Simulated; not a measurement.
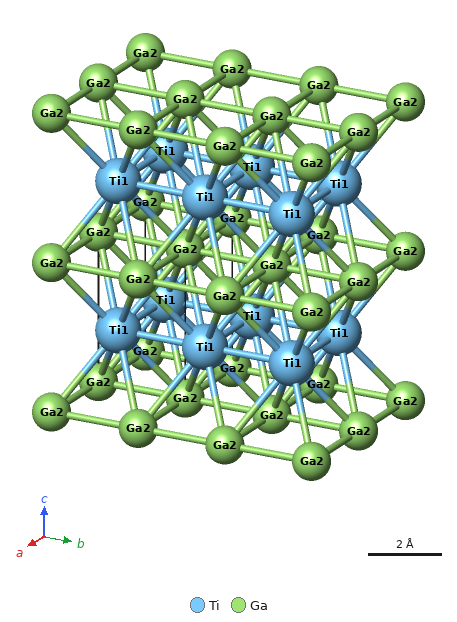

Fig. 1: The structure (ball-and-stick view of the cell of the calculation, repeated 2 × 3 × 2, seen at an oblique angle; atoms are numbered from 1 in the order of the input).

**Single-point calculation of TiGa**

The run: single-point calculation of TiGa (P4/mmm, 2 atoms in the cell). Method and program: DFT PBEsol, scalar-relativistic, plane waves, PAW, no spin polarisation.

The structure derives from a Materials Project entry. Figures and captions count atoms from 1; the log counts them from 0 in places.

### The input
```yaml
crystal:
  lattice:
    - [2.7121, 0.0, 0.0]
    - [0.0, 2.7121, 0.0]
    - [0.0, 0.0, 4.3863]
  atoms:
    - { symbol: Ti, position: [0.5, 0.5, 0.5] }
    - { symbol: Ga, position: [0.0, 0.0, 0.0] }
basis:
  ecutwfc: 520.0
kpoints:
  mp_grid: { grid: [16, 16, 12] }
hamiltonian:
  xc: pbesol
scf:
  occupations: { method: gaussian, width: 0.15 }
output:
  forces: true
  stress: true
  eigenvalues: true
```

Command:
```bash
dft run input.yaml --threads 1 --pin off --max-ram 2048MiB --backend cpu --events-out ev --progress --plain --runs-dir out
```

### Output
```
Engine: dft, aarch64-unknown-linux-gnu
Pseudopotentials: kind: paw
Pseudopotential: Ti, paw, valence charge 12, recommended cutoff 420 eV (normal), Ti.paw
Pseudopotential: Ga, paw, valence charge 13, recommended cutoff 420 eV (normal), Ga.paw
Functional definition: PBEsol
  exchange = pbesol_x
  correlation = pbesol_c
Crystal: 2 atoms, lattice volume = 32.263 Å³
Basis set: ecut = 520 eV, 849 PW (Γ), exchange–correlation on 48×48×72 points (8 copies of the dense FFT grid, shifted against one another)
Bands: 17, of which v1, the nominal top of the filled ones, is band 13 counted from 1 (12 counted from 0)
Symmetry: 16 space group operations
Space group: P4/mmm (ITA 123), of the structure as read, at distance tolerance 3.2e-5 Å
k-points: 315 of 3072
Non-local potential: Ti, projectors of the file, l = 0: 3, l = 1: 2, l = 2: 3, l = 3: 1
Non-local potential: Ga, projectors of the file, l = 0: 2, l = 1: 2, l = 2: 3, l = 3: 1
PAW form: soft (Blöchl's): semilocal exchange-correlation on the pseudo side does not see the compensation charge
PAW frozen core: Ti, regenerated for the run's functional, and the local potential with it (the file was generated under x = pbe(κ = 0.804, μ = 0.2195149727645171), c = pbe(β = 0.06672455060314922))
PAW frozen core: Ga, regenerated for the run's functional, and the local potential with it (the file was generated under x = pbe(κ = 0.804, μ = 0.2195149727645171), c = pbe(β = 0.06672455060314922))
PAW one-centre angular grid: Ti, 590 points (default); XC on 64 Gauss nodes
PAW one-centre angular grid: Ga, 590 points (default); XC on 64 Gauss nodes
Initial density: superposition of atomic densities (neutral atoms: chi_scale 0, normalization atom), corrected by the library's trained network
Initial wavefunctions: pseudopotential atomic-orbital guess
Functional: x = pbesol(κ = 0.804, μ = 0.12345679012345678), c = pbesol(β = 0.046)
SCF iter   1: F=—  HF=-6217.998708 eV  |F-HF|=—  |Δ(HF+E_count)|=         —  Δρ=6.94e-3  dr2=1.51e-2  ethr=1.77e-3  ⟨swp⟩=4.9  Hψ=22943  notcnv=0
preconditioner: auto → none  [metal: Δε(μ)=0.003 eV  Ē_g=12.355 eV  σ=0.150 eV  W_gap=0.01  n_scr=6 (ndim 8)  ℏωp=27.0 eV  f_vac=0.000  D(μ)=1.69/eV (n_scr^D=16)  sad-step TF]
SCF iter   2: F=—  HF=-6217.996436 eV  |F-HF|=—  |Δ(HF+E_count)|=   2.27e-3  Δρ=3.96e-3  dr2=6.85e-3  ethr=6.05e-5  ⟨swp⟩=1.2  Hψ=8367  notcnv=0
SCF iter   3: F=—  HF=-6217.995601 eV  |F-HF|=—  |Δ(HF+E_count)|=   8.35e-4  Δρ=1.39e-3  dr2=5.01e-4  ethr=2.74e-5  ⟨swp⟩=2.5  Hψ=8210  notcnv=0
SCF iter   4: F=—  HF=-6217.995235 eV  |F-HF|=—  |Δ(HF+E_count)|=   3.66e-4  Δρ=2.32e-4  dr2=7.67e-6  ethr=2.00e-6  ⟨swp⟩=2.0  Hψ=7808  notcnv=0
SCF iter   5: F=—  HF=-6217.995237 eV  |F-HF|=—  |Δ(HF+E_count)|=   1.98e-6  Δρ=2.32e-5  dr2=8.46e-8  ethr=3.07e-8  ⟨swp⟩=2.0  Hψ=8688  notcnv=0  defer=1
SCF iter   6: F=-6217.995237 eV  HF=-6217.995237 eV  |F-HF|=2.81e-8  |Δ(HF+E_count)|=   4.06e-8  Δρ=1.17e-5  dr2=3.78e-8  ethr=3.38e-10  ⟨swp⟩=5.3  Hψ=23873  notcnv=0
SCF 1 converged in 6 iterations: F = -6217.995237 eV  dr2 = 3.78e-8
  greatest PAW one-centre occupation: 0.999 electrons in one spin orbital (limit 2), on the Ti atom at site 0 (counted from 0), in its partial waves of l = 0
```

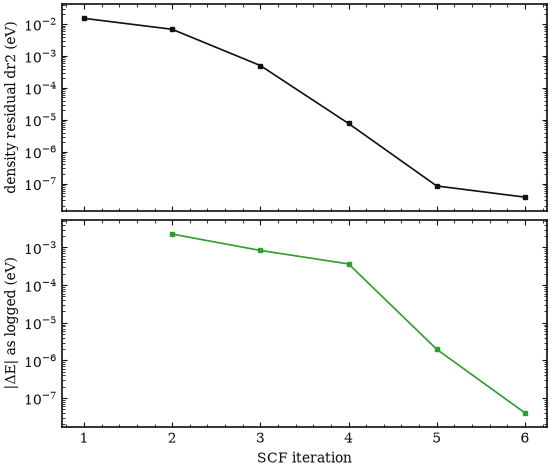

Fig. 2: Convergence of the self-consistent field: density residual dr2 and size of the energy change against the SCF iteration. The residual falls at every step.

```
SCF converged after 6 iterations
Free energy (F): -6217.995237 eV
Harris-Foulkes:  -6217.995237 eV  (|F-HF|=2.81e-8)
Internal energy: -6217.976731 eV  (E = F + TS)
E sigma→0 (E₀):  -6217.985984 eV
Entropy (-TS):   -0.018506 eV (-9.253 meV/atom)
Fermi energy:    12.992811 eV
--- Per-component energies (eV) ---
  E_band       = -152.195869
  E_kinetic    = 389.387716
  E_local      = -2452.148212  (includes V_loc(G=0)·N_el)
  E_nonlocal   = 434.969506
  E_hartree    = 1118.589970
  E_xc         = -166.158265
  E_vxc        = -180.858771  (∫ρ·V_xc dr)
  E_paw        = -2971.383593  (= ΣΔE_a)
  E_vpaw       = -580.723553  (= ΣTr[D̂ρ^β])
  E_aug_tail   = 0.000045  (compensation charges beyond the density's cutoff)
  E_ewald      = -2572.236259
  E_core_change = 1.002362  (= ΣΔE_core)
  E_smearing   = -0.018506  (= −TS)
  E_closure    = 0.000000  (closes the sum)
  Σ components = -6217.995237   (vs F -6217.995237, Δ=0.00e0)
--- Forces (eV/Å), atoms counted from 1 ---
  atom   1  Ti    -0.00000000    -0.00000000     0.00000000
  atom   2  Ga    -0.00000000     0.00000000     0.00000000
  max |Σ_I F_I| component: 3.18e-30 eV/Å
--- Stress (GPa, compression-positive) ---
       -3.013778       0.000000       0.000000
        0.000000      -3.013778       0.000000
        0.000000       0.000000     -15.298759
  P = ⅓ Tr σ = -7.1088 GPa (-71.088 kbar)
--- Band table (eV; the first three rows and the last of 315) ---
  k-point 0: bands = ["-43.4817", "-19.9774", "-19.4356", "-19.4356", "-1.9284", "-1.6934", "-1.4555", "-1.4555", "-1.4147", "2.7528", "10.8668", "11.2433", "12.0175", "15.4285", "15.4285", "16.5601", "17.7709"]
  k-point 1: bands = ["-43.4817", "-19.9780", "-19.4356", "-19.4356", "-1.9283", "-1.6926", "-1.4553", "-1.4553", "-1.4146", "2.8009", "10.2766", "11.7081", "12.0185", "15.4074", "15.4074", "16.5601", "17.9905"]
  k-point 2: bands = ["-43.4816", "-19.9797", "-19.4356", "-19.4356", "-1.9279", "-1.6904", "-1.4546", "-1.4546", "-1.4146", "2.9399", "9.4819", "12.0212", "12.1594", "15.3511", "15.3511", "16.5599", "18.6173"]
  k-point 314: bands = ["-43.2999", "-20.0163", "-20.0163", "-19.8181", "-1.8197", "-1.6308", "-1.6308", "-1.3997", "-1.2619", "10.2710", "10.8170", "10.8170", "13.1550", "14.9501", "17.0083", "17.0083", "17.5638"]
```

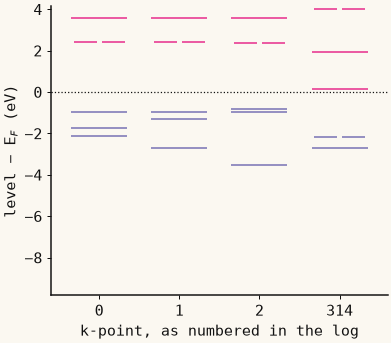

Fig. 3: Kohn–Sham levels near the Fermi level (dotted) at the few k-points that the log prints; levels within 0.02 eV of each other stand side by side. The system is metallic on the full mesh.

### Key numbers

- outcome: converged
- space group (tolerance 0.01 Å): P4/mmm (123)
- electrons treated: 25
- free energy: −6217.9952 eV
- Fermi energy: 12.993 eV
- gap on the k-point mesh: none (metallic)
- pressure: −7.11 GPa
- largest force (length of the vector): under 0.001 eV/Å
- hardware: 1 thread of Arm Neoverse V1, 24 GiB of memory available, shared host
- wall time: 14 s
- peak memory: 0.48 GiB
